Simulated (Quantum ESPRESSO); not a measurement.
## Magnetic state of MnAu4 from several starts

Aim: find out which collinear order of MnAu4 costs least.

Main program and level: Quantum ESPRESSO 7.5; PBEsol; plane waves with GBRV 1.5 PBEsol potentials, no spin-orbit coupling.

## (1) The structure

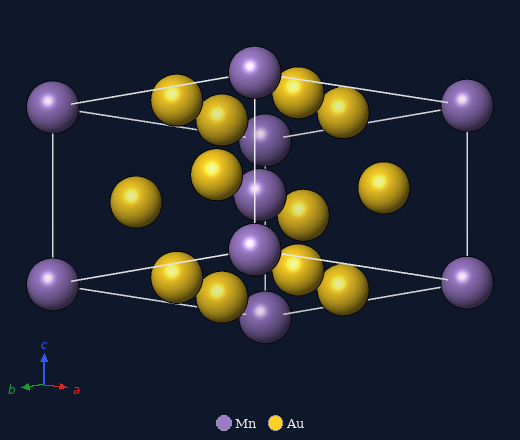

Start, viewed from a free direction; manganese light purple, gold yellow. This picture shows the conventional cell, with its axes. Some periodic images of atoms are drawn too.

As a file:

```cif
data_structure
_symmetry_space_group_name_H-M 'P 1'
_symmetry_Int_Tables_number 1
_cell_length_a 5.0327
_cell_length_b 5.0327
_cell_length_c 5.0327
_cell_angle_alpha 99.096
_cell_angle_beta 99.096
_cell_angle_gamma 133.142
_cell_volume 85.34
loop_
_atom_site_label
_atom_site_type_symbol
_atom_site_fract_x
_atom_site_fract_y
_atom_site_fract_z
_atom_site_occupancy
Mn1 Mn 0.00000 0.00000 0.00000 1
Au2 Au 0.60154 0.79539 0.39693 1
Au3 Au 0.79539 0.39846 0.19384 1
Au4 Au 0.20461 0.60154 0.80616 1
Au5 Au 0.39846 0.20461 0.60307 1
```

The cell comes from Materials Project 2023-11-01, a database of computed structures, and need not be the stable phase.

## (2) Run 1 (ferro +)

The signs are those of the starting moments on the seeded atoms, the atoms that are given a moment.

Input file pw.in:

```
&CONTROL
  calculation = 'scf'
  prefix = 'pwscf'
  outdir = './tmp'
  pseudo_dir = './pseudo'
  disk_io = 'nowf'
/
&SYSTEM
  ibrav = 0
  celldm(1) = 8
  nat = 5
  ntyp = 2
  ecutwfc = 40
  ecutrho = 280
  nbnd = 41
  occupations = 'smearing'
  smearing = 'fd'
  degauss = 0.00734986
  nspin = 2
  starting_magnetization(1) = 0.2333
  starting_magnetization(2) = 0
/
&ELECTRONS
  conv_thr = 1d-08
  electron_maxstep = 150
  mixing_beta = 0.3
/
ATOMIC_SPECIES
Mn     54.9380 mn_pbesol_v1.5.uspp.F.UPF
Au    196.9666 au_pbesol_v1.uspp.F.UPF
CELL_PARAMETERS alat
  -0.7713098232084    0.7713098232084    0.4726816080395
   0.7713098232084   -0.7713098232084    0.4726816080395
   0.7713098232084    0.7713098232084   -0.4726816080395
ATOMIC_POSITIONS crystal
Mn      0.0000000000    0.0000000000    0.0000000000
Au      0.6015449600    0.7953882600    0.3969332300
Au      0.7953882600    0.3984550400    0.1938433000
Au      0.2046117400    0.6015449600    0.8061567000
Au      0.3984550400    0.2046117400    0.6030667700
K_POINTS automatic
8 8 8 0 0 0
```

Launch:

```
$ OMP_NUM_THREADS=1 mpirun -n 4 pw.x -nk 4 -in pw.in > pw.out
```

The program printed:

```text
Program PWSCF v.7.5 starts

     Message from routine setup:
     using ibrav=0 with symmetry is DISCOURAGED, use correct ibrav instead

     K-points division:     npool     =       4
     Subspace diagonalization in iterative solution of the eigenvalue problem:

     G-vector sticks info
     --------------------
     sticks:   dense  smooth     PW     G-vecs:    dense   smooth      PW
     Sum        1479     841    289                45561    19659    4013

     Using Slab Decomposition

     bravais-lattice index     =            0
     lattice parameter (alat)  =       8.0000  a.u.
     unit-cell volume          =     575.9123 (a.u.)^3
     number of atoms/cell      =            5
     number of atomic types    =            2
     number of electrons       =        59.00
     number of Kohn-Sham states=           41
     kinetic-energy cutoff     =      40.0000  Ry
     charge density cutoff     =     280.0000  Ry
     scf convergence threshold =      1.0E-08
     mixing beta               =       0.3000
     number of iterations used =            8  plain     mixing
     Exchange-correlation= SLA  PW   PSX  PSC
                           (   1   4  10   8   0   0   0)

     celldm(1)=   8.000000  celldm(2)=   0.000000  celldm(3)=   0.000000
     celldm(4)=   0.000000  celldm(5)=   0.000000  celldm(6)=   0.000000

     crystal axes: (cart. coord. in units of alat)
               a(1) = (  -0.771310   0.771310   0.472682 )
               a(2) = (   0.771310  -0.771310   0.472682 )
               a(3) = (   0.771310   0.771310  -0.472682 )

     reciprocal axes: (cart. coord. in units 2 pi/alat)
               b(1) = (  0.000000  0.648248  1.057794 )
               b(2) = (  0.648248  0.000000  1.057794 )
               b(3) = (  0.648248  0.648248  0.000000 )

     PseudoPot. # 1 for Mn read from file:
     mn_pbesol_v1.5.uspp.F.UPF
     Pseudo is Ultrasoft + core correction, Zval = 15.0
     Generated by new atomic code, or converted to UPF format
     Using radial grid of  859 points,  6 beta functions with:
                l(1) =   0
                l(2) =   0
                l(3) =   1
                l(4) =   1
                l(5) =   2
                l(6) =   2
     Q(r) pseudized with  8 coefficients,  rinner =    0.950   0.950   0.950
                                                       0.950   0.950

     PseudoPot. # 2 for Au read from file:
     au_pbesol_v1.uspp.F.UPF
     Pseudo is Ultrasoft + core correction, Zval = 11.0
     Generated by new atomic code, or converted to UPF format
     Using radial grid of  985 points,  7 beta functions with:
                l(1) =   0
                l(2) =   0
                l(3) =   1
                l(4) =   1
                l(5) =   2
                l(6) =   2
                l(7) =   3
     Q(r) pseudized with  6 coefficients,  rinner =    1.900   1.900   1.900
                                                       1.900   1.900   1.900
                                                       1.900

     atomic species   valence    mass     pseudopotential
     Mn               15.00    54.93800     Mn( 1.00)
     Au               11.00   196.96660     Au( 1.00)

     Starting magnetic structure
     atomic species   magnetization
     Mn              0.233
     Au              0.000

      8 Sym. Ops., with inversion, found

   Cartesian axes

     site n.     atom                  positions (alat units)
         1        Mn     tau(   1) = (   0.0000000   0.0000000   0.0000000  )
         2        Au     tau(   2) = (   0.4556717   0.1566453   0.4726816  )
         3        Au     tau(   3) = (  -0.1566453   0.4556717   0.4726816  )
         4        Au     tau(   4) = (   0.9279551   0.3156381   0.0000000  )
         5        Au     tau(   5) = (   0.3156381   0.6146646   0.0000000  )

     number of k points=    78  Fermi-Dirac smearing, width (Ry)=  0.0073
                       cart. coord. in units 2pi/alat
        k(    1) = (   0.0000000   0.0000000   0.0000000), wk =   0.0019531
        k(    2) = (   0.0810310   0.0810310   0.0000000), wk =   0.0078125
        k(    3) = (   0.1620620   0.1620620   0.0000000), wk =   0.0078125
        k(    4) = (   0.2430930   0.2430930   0.0000000), wk =   0.0078125
        k(    5) = (  -0.3241240  -0.3241240   0.0000000), wk =   0.0039062
        [... 73 further k-points ...]

     Dense  grid:    45561 G-vectors     FFT dimensions: (  54,  54,  54)

     Smooth grid:    19659 G-vectors     FFT dimensions: (  40,  40,  40)

     Check: negative core charge=   -0.000009
     Generating pointlists ...
     new r_m :   0.2784 (alat units)  2.2274 (a.u.) for type    1
     new r_m :   0.2776 (alat units)  2.2206 (a.u.) for type    2

     Initial potential from superposition of free atoms

     starting charge      58.4995, renormalised to      59.0000
     Starting wfcs are   49 randomized atomic wfcs

     Self-consistent Calculation

     iteration #  1     ecut=    40.00 Ry     beta= 0.30
     Davidson diagonalization with overlap
     ethr =  1.00E-02,  avg # of iterations =  3.3

     total energy              =    -669.36761198 Ry
     estimated scf accuracy    <       2.22665972 Ry

     total magnetization       =     3.28 Bohr mag/cell
     absolute magnetization    =     3.43 Bohr mag/cell

     iteration #  2     ecut=    40.00 Ry     beta= 0.30
     Davidson diagonalization with overlap
     ethr =  3.77E-03,  avg # of iterations =  2.1

     total energy              =    -669.27021392 Ry
     estimated scf accuracy    <       8.94305067 Ry

     total magnetization       =     1.62 Bohr mag/cell
     absolute magnetization    =     1.65 Bohr mag/cell

     iteration #  3     ecut=    40.00 Ry     beta= 0.30
     Davidson diagonalization with overlap
     ethr =  3.77E-03,  avg # of iterations =  2.0

     total energy              =    -670.08166387 Ry
     estimated scf accuracy    <       0.04160635 Ry

     total magnetization       =     3.88 Bohr mag/cell
     absolute magnetization    =     4.09 Bohr mag/cell

     [... further iterations left out ...]

     iteration # 13     ecut=    40.00 Ry     beta= 0.30
     Davidson diagonalization with overlap
     ethr =  9.57E-11,  avg # of iterations =  4.8

     negative rho (up, down):  0.000E+00 2.257E-04

     total energy              =    -670.09977968 Ry
     estimated scf accuracy    <       0.00000010 Ry

     total magnetization       =     4.16 Bohr mag/cell
     absolute magnetization    =     4.49 Bohr mag/cell

     iteration # 14     ecut=    40.00 Ry     beta= 0.30
     Davidson diagonalization with overlap
     ethr =  9.57E-11,  avg # of iterations =  2.0

     negative rho (up, down):  0.000E+00 2.253E-04

     total energy              =    -670.09977969 Ry
     estimated scf accuracy    <       0.00000004 Ry

     total magnetization       =     4.16 Bohr mag/cell
     absolute magnetization    =     4.49 Bohr mag/cell

     iteration # 15     ecut=    40.00 Ry     beta= 0.30
     Davidson diagonalization with overlap
     ethr =  7.51E-11,  avg # of iterations =  2.1

     negative rho (up, down):  0.000E+00 2.254E-04

     total energy              =    -670.09977971 Ry
     estimated scf accuracy    <       0.00000002 Ry

     total magnetization       =     4.16 Bohr mag/cell
     absolute magnetization    =     4.49 Bohr mag/cell

     iteration # 16     ecut=    40.00 Ry     beta= 0.30
     Davidson diagonalization with overlap
     ethr =  3.09E-11,  avg # of iterations =  1.5

     negative rho (up, down):  0.000E+00 2.254E-04

     Magnetic moment per site  (integrated on atomic sphere of radius R)
     atom   1 (R=0.278)  charge= 13.6689  magn=  4.0205
     atom   2 (R=0.278)  charge=  9.2722  magn=  0.0254
     atom   3 (R=0.278)  charge=  9.2722  magn=  0.0254
     atom   4 (R=0.278)  charge=  9.2722  magn=  0.0254
     atom   5 (R=0.278)  charge=  9.2722  magn=  0.0254

     End of self-consistent calculation

     Number of k-points >= 100: set verbosity='high' to print the bands.

     the Fermi energy is    14.8023 ev

!    total energy              =    -670.09977971 Ry
     estimated scf accuracy    <          6.2E-10 Ry
     smearing contrib. (-TS)   =      -0.00379295 Ry
     internal energy E=F+TS    =    -670.09598675 Ry

     The total energy is F=E-TS. E is the sum of the following terms:
     one-electron contribution =     -79.61532799 Ry
     hartree contribution      =     100.07188809 Ry
     xc contribution           =    -274.19576967 Ry
     ewald contribution        =    -416.35677718 Ry

     total magnetization       =     4.16 Bohr mag/cell
     absolute magnetization    =     4.49 Bohr mag/cell

     convergence has been achieved in  16 iterations

=------------------------------------------------------------------------------=
   JOB DONE.
=------------------------------------------------------------------------------=
```

It took 2.4 min on 4 MPI ranks of Arm Neoverse V1, shared host; peak memory 0.91 GiB; 9.4 min of CPU time.

Spin moment in the atom's sphere by atom:

| atom | spin moment in the atom's sphere (μB) |
| --- | --- |
| Mn1 | 4.02 |
| Au2 | 0.03 |
| Au3 | 0.03 |
| Au4 | 0.03 |
| Au5 | 0.03 |

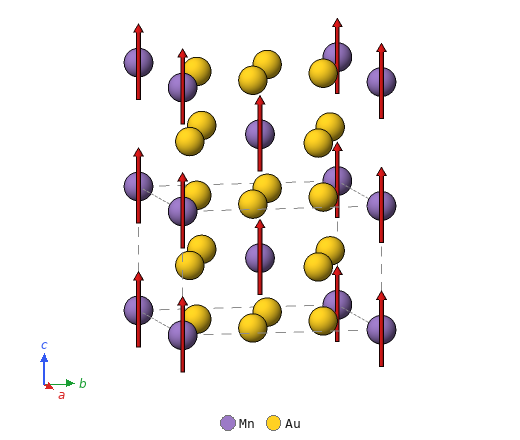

Spin moment in the atom's sphere as arrows, the longest 4.02 μB. Up and down stand for the sign. Arrows give size and sign along the axis of quantisation, drawn up and down the page. 1×1×2 conventional cells are drawn. Some periodic images of atoms are drawn too.

Read from the output:

| Quantity | Value |
| --- | --- |
| smearing term TS | 0.05161 eV |
| magnetization | 4.16 μB |
| absolute magnetization | 4.489 μB |
| final state | ferromagnetic |

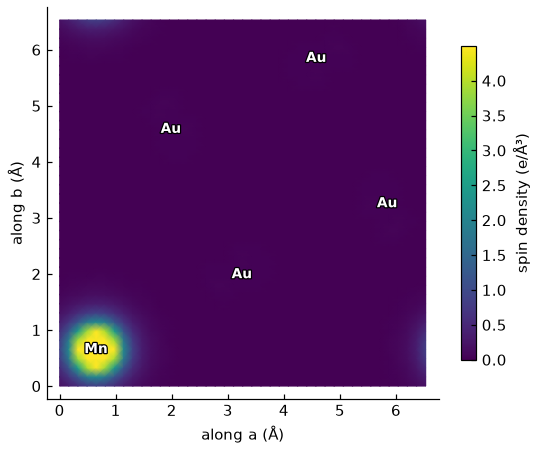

Spin density in the ab plane of the conventional cell at fractional z = 0.000, with atoms of Mn and Au within 0.2 Å of it. The map starts off the cell's origin, so that atoms lie inside it.

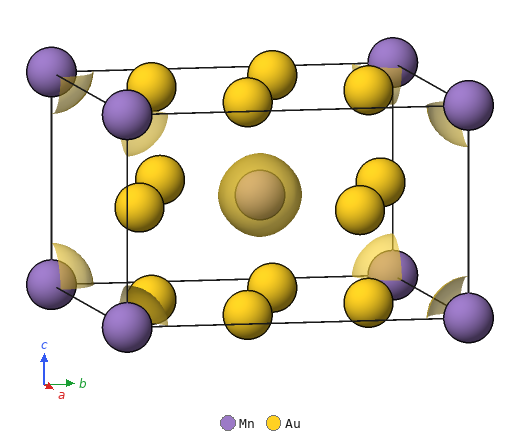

Surface of spin density = 0.44 e/Å³, which holds about 70 % of the integral of its size.

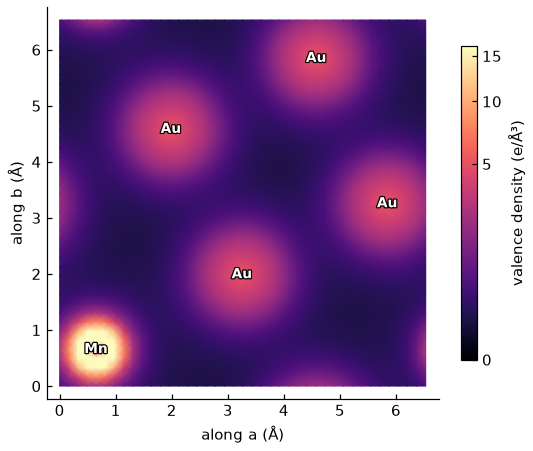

Valence density in the ab plane of the conventional cell at fractional z = 0.000, with atoms of Mn and Au within 0.2 Å of it. It is the smooth field of the valence electrons, not physical close to the nuclei. The map starts off the cell's origin, so that atoms lie inside it. The colour scale is stretched toward low values.

(Part 1 of 2 ends here.)

[Logs and program files are shortened in this print: banners, set-up blocks, solver, clock and traceback lines can be left out without a mark of their own.]

[Logs are printed without paths, hosts, clocks, repeated set-up lines and the standing remarks that a program may print on its own settings, such as how far it seeks lower states.]

[Hosts, paths, dates, database ids (printed as entryN), source tags and the programs' standing remarks are cut or masked in the printed files.]

[Where a cell is said to come from a database of computed structures, the database is the Materials Project.]
